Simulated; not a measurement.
# The self-interstitial O_i (4-fold void) in SnO2 (P4_2/mnm) at charge −2, part 2 of 2

Wanted: the geometry of O_i (4-fold void) at charge −2 in SnO2 (P4_2/mnm), and the states that it brings. We take a cell of 72 host atoms with 1 O put in.

Plane-wave PAW DFT, r2SCAN; relaxation and single points of a defect supercell at fixed charge in a uniform background.

So far: The structure; Geometry, r2SCAN.

## (2) Geometry, r2SCAN (continued)

Level of this step: plane-wave PAW DFT, r2SCAN; relaxation of all atoms of a defect supercell at fixed charge in a uniform background; PAW set soft_1.

Relaxation path:

| step | energy less that of the first step (eV) | largest force component (eV/Å) |
| --- | --- | --- |
| 1 | 0.0000 | 4.4145 |
| 2 | -3.6891 | 1.8833 |
| 3 | -5.5981 | 1.6267 |
| 4 | -6.2298 | 0.9635 |
| 5 | -6.5180 | 0.5430 |
| 6 | -6.7464 | 0.5013 |
| 7 | -6.8142 | 0.3202 |
| 8 | -6.8631 | 0.2009 |
| 9 | -6.8728 | 0.1124 |
| 10 | -6.8739 | 0.0255 |
| 11 | -6.8741 | 0.0141 |

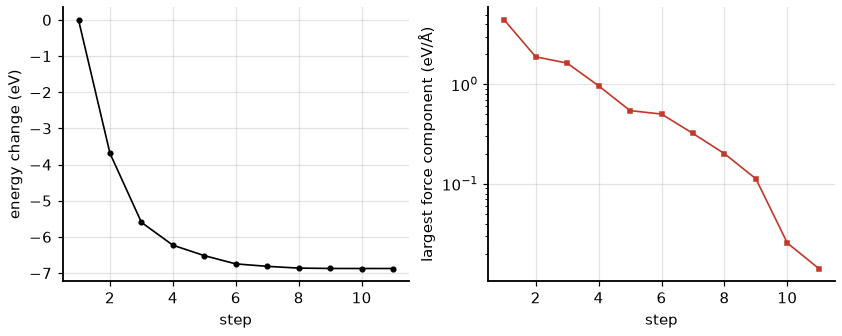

Energy and largest force along the relaxation.

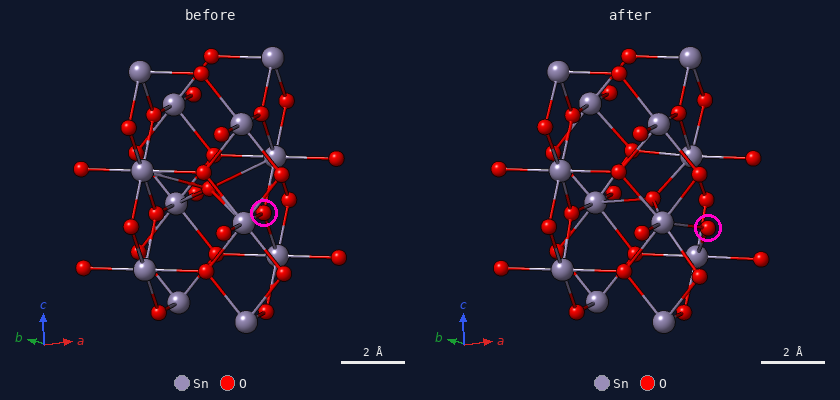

Before and after: the atoms that start within 5 Å of the centre. O17, which moves most, is ringed if it is among them.

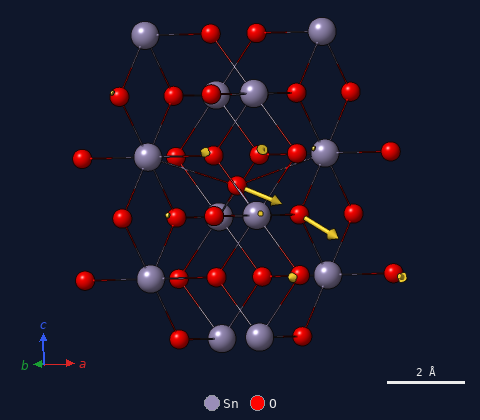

Displacements in the relaxation from the typed sites near the centre, exaggerated, the mean shift taken out; the longest in the cell stands for 1.00 Å.

The atoms that moved most (Å, from the sites as typed, ahead of the random displacement, the mean shift of all atoms taken out):

| atom | dx | dy | dz | length |
| --- | --- | --- | --- | --- |
| O17 | 0.549 | -0.710 | -0.446 | 1.002 |
| O73 | 0.717 | -0.340 | -0.338 | 0.862 |
| O15 | 0.124 | 0.249 | 0.113 | 0.300 |
| O10 | 0.216 | 0.156 | -0.091 | 0.281 |
| O52 | -0.204 | -0.154 | 0.067 | 0.264 |
| O27 | -0.189 | -0.173 | -0.045 | 0.260 |
| O23 | -0.043 | 0.088 | 0.047 | 0.108 |
| O54 | -0.081 | 0.063 | 0.026 | 0.106 |

The largest force component ends at 0.0141 eV/Å, within the tolerance of 0.02 eV/Å. The energy fell by 6.87 eV, counted from the randomly displaced start.

Neighbours of O73 at the end:

| atom | distance (Å) |
| --- | --- |
| Sn13 | 2.018 |
| O17 | 2.038 |
| Sn14 | 2.126 |
| O15 | 2.419 |
| O52 | 2.543 |
| O54 | 2.651 |
| Sn7 | 2.677 |
| O9 | 2.740 |

## (3) Levels and charges at this geometry

The relaxed structure is kept and the sampling changed to a 2×2×2 shifted mesh. This run also reports how far each state near the gap is spread, and the spin density at the nuclei.

The sampling is now a 2×2×2 shifted mesh.

qm2_M2.point/input.yaml

```yaml
crystal:
  checkpoint: "../qm2_M2.relax.run"
  host: checkpoint
total_charge: -2
basis:
  ecutwfc: 500
  xc_grid: 2
hamiltonian:
  xc: r2scan
  pseudopotentials: { kind: paw, paw: { folder: soft_1 } }
kpoints:
  mp_grid: { grid: [2, 2, 2], shift: [0.5, 0.5, 0.5] }
magnetization:
  spin_polarized: true
  initial_magnetization: 2
  spin_locking: { lock_magnetization: hard }
scf:
  occupations: { method: fermi_dirac, width: 0.01 }
  max_iter: 80
output:
  forces: true
  eigenvalues: true
  charged_corrections:
    epsilon: [4.6, 4.6, 4.91]
    static_epsilon: [13.48, 13.48, 10.42]
    defect_position: [0.0, 0.25, 0.75]
  eigenstates: { localisation: true }
  populations: true
  efg: {}
checkpoint:
  read: "../qm2_M2.relax.run"
  write: "../qm2_M2.point.run"
  compress: false
  write_wavefunctions: false
  write_every: 100000
```

The run is started by

```sh
$ dft run input.yaml --threads 4 --pin off --max-ram 15073MiB --backend cpu --events-out ev --progress --plain --runs-dir out
```

Numbers of over 12 decimals in the logs are rounded to 6 here.

The program printed:

```text
[...]
crystal.checkpoint: the structure is that of <dir>, a `relax` run, at its step 11: its result, under r2scan at a charge of -2 e; 73 atoms read, 0 with a starting moment; crystal.structure_sha256 for this input is
Sn: output.efg is read without spin–orbit coupling, which moves field gradients at and beside such atoms by some per cent and up to a factor of two; PAW files take it under magnetization.noncollinear and magnetization.spin_orbit
[...]
Crystal: 73 atoms, lattice volume = 869.415 Å³
Basis set: ecut = 500 eV, 22119 PW (Γ), exchange–correlation on 144×144×144 points (8 copies of the dense FFT grid, shifted against one another)
Bands: 390, of which v1, the nominal top of the filled ones, is band 316 counted from 1 (315 counted from 0)
Symmetry: 1 space group operations
[...]
k-points: 4 of 8 (time reversal used)
[...]
Stability of the state it starts from, as read at its close in the collinear treatment: not read, because the mixer in use, unlike msr1, does not test its closes by its own steps (another_mixer); its run was given moments
Starting moments: Σ|m| = 2 μB on 73 of 73 sites; this step starts from the density that it was given
[...]
SCF iter   8: F=-172771.021042 eV  HF=-172771.021042 eV  |F-HF|=2.56e-8  |Δ(HF+E_count)|=   9.92e-9  Δρ=1.19e-6 (↑9.64e-7 ↓1.19e-6)  dr2=1.86e-8  dr2_τ=4.58e-10  dr2_m=9.28e-10  M=2.000 μB ∫|m|=2.163 μB  ethr=1.58e-11  ⟨swp⟩=6.0  Hψ=8618  notcnv=0
SCF 1 converged in 8 iterations: F = -172771.021042 eV  dr2 = 1.86e-8
[...]
this state was not tested for a lower state beside it, because the mixer in use, unlike msr1, does not test its closes by its own steps (another_mixer; see scf.mixing.algorithm and scf.lower_state_search)
SCF converged after 8 iterations
Magnetization: 2.0000 μB (317.0000 up, 315.0000 down)
Absolute magnetization: 2.1483 μB (∫|ρ↑−ρ↓|, with the PAW one-centre terms)
[...]
Per-site moments (μB) at R_I (Å): [(0.00686964, 0.845169), (0.00689219, 0.841923), (0.0079854, 0.850577), [... 70 left out ...]
Free energy (F): -172771.021042 eV
[...]
Internal energy: -172771.021042 eV  (E = F + TS)
E sigma→0 (E₀):  -172771.021042 eV
Fermi energy:    11.871007 (↑ 12.634491, ↓ 10.552670) eV
[...]
--- Forces (eV/Å), atoms counted from 1 ---
  atom   1  Sn    -0.00321042    -0.00286362     0.00349930
  atom   2  Sn    -0.00080287     0.00160366     0.00103381
  [... 10 atoms left out ...]
  atom  13  Sn     0.01216065    -0.00073419    -0.00051913
  atom  14  Sn    -0.00263924    -0.00773099    -0.00380606
  atom  15  O      0.00521524    -0.00867120     0.00156384
  [... 1 atom left out ...]
  atom  17  O     -0.00479843     0.00930332     0.00538734
  [... 14 atoms left out ...]
  atom  32  Sn    -0.00746032     0.00838585    -0.01341411
  [... 13 atoms left out ...]
  atom  46  O     -0.00455824     0.00983952     0.00263480
  [... 2 atoms left out ...]
  atom  49  Sn    -0.00416503    -0.00162673     0.00078432
  [... 2 atoms left out ...]
  atom  52  O     -0.00543651     0.00495964    -0.00330072
  [... 1 atom left out ...]
  atom  54  O     -0.00225021    -0.00949165    -0.02041559
  [... 18 atoms left out ...]
  atom  73  O      0.01571533    -0.00928664     0.00835225
  max |Σ_I F_I| component: 2.49e-3 eV/Å
--- PAW observables at the nuclei: V_zz in 10²¹ V/m², potentials from the cell's mean, atoms counted from 1 ---
  [... 24 lines on atoms farther from the defect left out ...]
  atom  13  Sn V_zz =    -7.865562   η = 0.9334   by run symmetry: allowed
            electrostatic potential = -8175.267450 V   contact ρ = 1310756.471114 e/Å³   contact ρ_s (e/Å³): all electrons +3.807854, valence +3.736950
  atom  14  Sn V_zz =    +4.364813   η = 0.1480   by run symmetry: allowed
[...]
atom  15  O  V_zz =    -9.680583   η = 0.1061   by run symmetry: allowed
[...]
atom  17  O  V_zz =    -8.803817   η = 0.7686   by run symmetry: allowed
[...]
atom  32  Sn V_zz =    +7.357537   η = 0.5297   by run symmetry: allowed
[...]
atom  46  O  V_zz =   -10.425056   η = 0.1659   by run symmetry: allowed
[...]
atom  49  Sn V_zz =    +6.268309   η = 0.3983   by run symmetry: allowed
[...]
atom  52  O  V_zz =   -10.637015   η = 0.3450   by run symmetry: allowed
[...]
atom  54  O  V_zz =   -10.991387   η = 0.1319   by run symmetry: allowed
[...]
atom  73  O  V_zz =    -8.736276   η = 0.7730   by run symmetry: allowed
[...]
F Makov-Payne    = n/a  (the rows are of the electrons' constant alone; dft place-levels tells what screens the charge)
[...]
--- Band table (eV; the first three rows and the last of 8) ---
[...]
[... further k-points left out ...]
--- Löwdin populations: 73 sites ---
  site symbol       q [e]    m [muB]
     0     Sn     12.1785     0.0225
     1     Sn     12.1793     0.0229
  [... 10 atoms left out ...]
    12     Sn     12.1868     0.0062
    13     Sn     12.1932     0.0039
    14      O      6.8648     0.0296
  [... 1 atom left out ...]
    16      O      6.6986     0.5196
  [... 14 atoms left out ...]
    31     Sn     12.1853     0.0245
  [... 13 atoms left out ...]
    45      O      6.8696     0.0044
  [... 2 atoms left out ...]
    48     Sn     12.1857     0.0241
  [... 2 atoms left out ...]
    51      O      6.8662     0.0129
  [... 1 atom left out ...]
    53      O      6.8598     0.0200
  [... 18 atoms left out ...]
    72      O      6.6989     0.5187
  spilling = 0.005111 (of n_electrons = 632.000000)
```

Elapsed: 5.9 min, on 4 threads of Arm Neoverse V2, shared host; peak memory 8.1 GiB; 23 min of CPU time.

Under r2SCAN at a 2×2×2 shifted mesh the largest force component on this structure is 0.02 eV/Å.

States next to the filling edge at the first k-point, on the run's own zero (eigenstates.tsv). The participation number counts the atoms that a state is spread over, of 73; bands count from 0.

| spin | band | energy (eV) | occupation | participation | largest share on | share |
| --- | --- | --- | --- | --- | --- | --- |
| down | 309 | 8.579 | 1.00 | 28.7 | O36 | 0.08 |
| down | 310 | 8.591 | 1.00 | 20.7 | O73 | 0.13 |
| down | 311 | 8.731 | 1.00 | 16.1 | O15 | 0.16 |
| down | 312 | 8.851 | 1.00 | 41.4 | O10 | 0.06 |
| down | 313 | 9.209 | 1.00 | 4.7 | O73 | 0.37 |
| down | 314 | 9.238 | 1.00 | 5.1 | O17 | 0.35 |
| down | 315 | 11.943 | 0.00 | 70.3 | Sn31 | 0.02 |
| down | 316 | 12.101 | 0.00 | 2.9 | O73 | 0.42 |
| down | 317 | 13.470 | 0.00 | 51.3 | Sn50 | 0.04 |
| down | 318 | 13.489 | 0.00 | 50.0 | Sn68 | 0.04 |
| down | 319 | 13.678 | 0.00 | 69.2 | Sn56 | 0.02 |
| up | 311 | 8.620 | 1.00 | 22.5 | O15 | 0.12 |
| up | 312 | 8.794 | 1.00 | 38.6 | O17 | 0.06 |
| up | 313 | 8.935 | 1.00 | 6.7 | O73 | 0.27 |
| up | 314 | 9.023 | 1.00 | 10.2 | O27 | 0.20 |
| up | 315 | 9.764 | 1.00 | 3.4 | O17 | 0.38 |
| up | 316 | 11.883 | 1.00 | 70.0 | Sn43 | 0.02 |
| up | 317 | 13.399 | 0.00 | 51.0 | Sn32 | 0.04 |
| up | 318 | 13.419 | 0.00 | 50.4 | Sn68 | 0.04 |
| up | 319 | 13.617 | 0.00 | 69.9 | Sn19 | 0.02 |
| up | 320 | 14.142 | 0.00 | 61.0 | Sn31 | 0.03 |
| up | 321 | 14.464 | 0.00 | 59.5 | Sn68 | 0.04 |

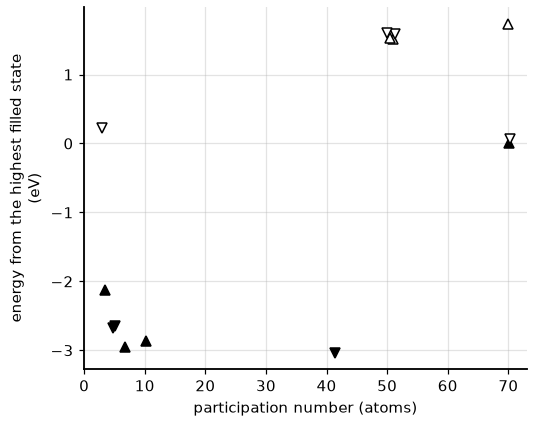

States next to the filling edge at the first k-point: energy against spread. Filled marks are occupied, open marks empty; triangles up and down are the spins.

Under r2SCAN at the first k-point of a 2×2×2 shifted mesh, the highest filled state is spin up, spread over 70 of 73 atoms, and the lowest empty one, 0.06 eV above it, is spin down, spread over 70 of 73 atoms.

Valence electrons by atom (Löwdin), nearest atoms first, with the excess over far atoms of the same element, which can also hold differences between inequivalent host sites (the log counts sites from 0):

| atom | distance from the centre (Å) | electrons | excess |
| --- | --- | --- | --- |
| O73 | 0.86 | 6.699 | -0.175 |
| O54 | 1.98 | 6.860 | -0.014 |
| O52 | 2.15 | 6.866 | -0.007 |
| O15 | 2.20 | 6.865 | -0.009 |
| Sn14 | 2.44 | 12.193 | 0.010 |
| Sn32 | 2.46 | 12.185 | 0.003 |
| Sn13 | 2.47 | 12.187 | 0.004 |
| Sn49 | 2.53 | 12.186 | 0.003 |

The largest moments in the atoms' spheres: O17 0.47, O73 0.47, O15 0.03, O10 0.03, O54 0.02, O36 0.02 μB.

Contact couplings A = (2/3) μ0 ge μB gN μN ρs / (2S h), for each element's most abundant magnetic isotope:

| atom | isotope | distance from the centre (Å) | contact spin density (e/Å³) | A (MHz) |
| --- | --- | --- | --- | --- |
| Sn68 | 119Sn | 5.36 | 6.29 | -781.7 |
| Sn43 | 119Sn | 3.39 | 5.83 | -724.3 |
| Sn31 | 119Sn | 5.37 | 5.83 | -723.6 |
| Sn50 | 119Sn | 5.31 | 5.82 | -722.5 |
| Sn32 | 119Sn | 2.46 | 5.82 | -722.3 |
| Sn56 | 119Sn | 5.83 | 5.78 | -718.1 |
| Sn62 | 119Sn | 6.63 | 5.77 | -716.9 |
| Sn67 | 119Sn | 5.35 | 5.52 | -685.8 |
| Sn61 | 119Sn | 5.81 | 5.51 | -684.8 |
| Sn49 | 119Sn | 2.53 | 5.42 | -672.8 |

From the caveats of place-levels on the r2SCAN run of this state at a 2×2×2 shifted mesh, each cut to its opening words:

- charge −2 (2 μB): it parts from the run at its places by a charge that spreads by about 2 Å along one vector (1.6 Å or more is wide), by the spins about the atoms, where the [...]
- charge −2 (2 μB): its alignment with the host at atomic sites is doubtful: the mean over the far sites moves by -0.0590 eV from their farther parts to their nearer, more than [...]
- charge −2 (2 μB): its displacements don't fall off away from the defect: farther atoms stand 0.033 Å off the host's places
- charge −2 (2 μB): its moments are held at its close (magnetization.spin_locking), by a field of 0.014 eV a Bohr magneton, and its energy and levels are of the state that this [...]
- charge −2 (2 μB): flagged: stability check not made

## (4) Results

* charge: −2
* total moment: 2.00 μB, locked in the input
* energy over the lowest state of this charge, uncorrected: 0.97 eV
* energy gained in the first finished relaxation of this state as set up: 6.87 eV, from the start as set up
* largest displacement from the places given at the start: 1.00 Å
* neighbours of O73: Sn 2.02, O 2.04, Sn 2.13, O 2.42, O 2.54, O 2.65, Sn 2.68 Å
* highest filled state at the first k-point: spin up, spread over 70 of 73 atoms
* lowest empty state at the first k-point: 0.06 eV above it, spin down, spread over 70 of 73 atoms
* largest moment in an atom's sphere: 0.47 μB on O17; 1 other comes within a tenth of that
* largest contact hyperfine coupling: -782 MHz (119Sn, Sn68)

In words: At charge −2 the cell relaxes by 6.87 eV from its start (a figure that depends in part on that start) in its first finished relaxation; after the last one (r2SCAN) atoms stand up to 1.00 Å from the places given at the start; at the first k-point the highest filled state is spread over 70 of 73 atoms and the lowest empty one lies 0.06 eV above it. place-levels (r2SCAN) holds charge −2 at 0 μB (lowest) and 2 μB (0.85 eV over the lowest), and puts (−1/−2) at 2.30 eV (no change of the lowest state) above the valence top, with a gap of 1.80 eV. Another run of this charge, with another spin or start, lies 0.97 eV lower under r2SCAN at a 2×2×2 shifted mesh, so this is not the ground state. The energy fell by 6.874 eV from the randomly displaced start; against the sites as typed, O17 ends farthest off, by 1.00 Å, once the mean shift is taken out. O73 ends 0.86 Å from where it was put, so the defect's name tells the start alone. Keep in mind: r2SCAN makes the gap too small and tends to spread out bound carriers; spin–orbit coupling, which can matter with heavy atoms, is left out.

[Logs are printed without paths, hosts, clocks, repeated set-up lines and the standing remarks that a program may print on its own settings, such as how far it seeks lower states.]

[Hosts, paths, dates, database ids (printed as entryN), source tags and the programs' standing remarks are cut or masked in the printed files.]

[A defect's name tells the site on which it was built; relaxed atoms can leave that site.]

[For some hosts the program warned that the k-mesh of the response run may be too coarse for force constants and the static dielectric constant; such warnings are not shown here.]
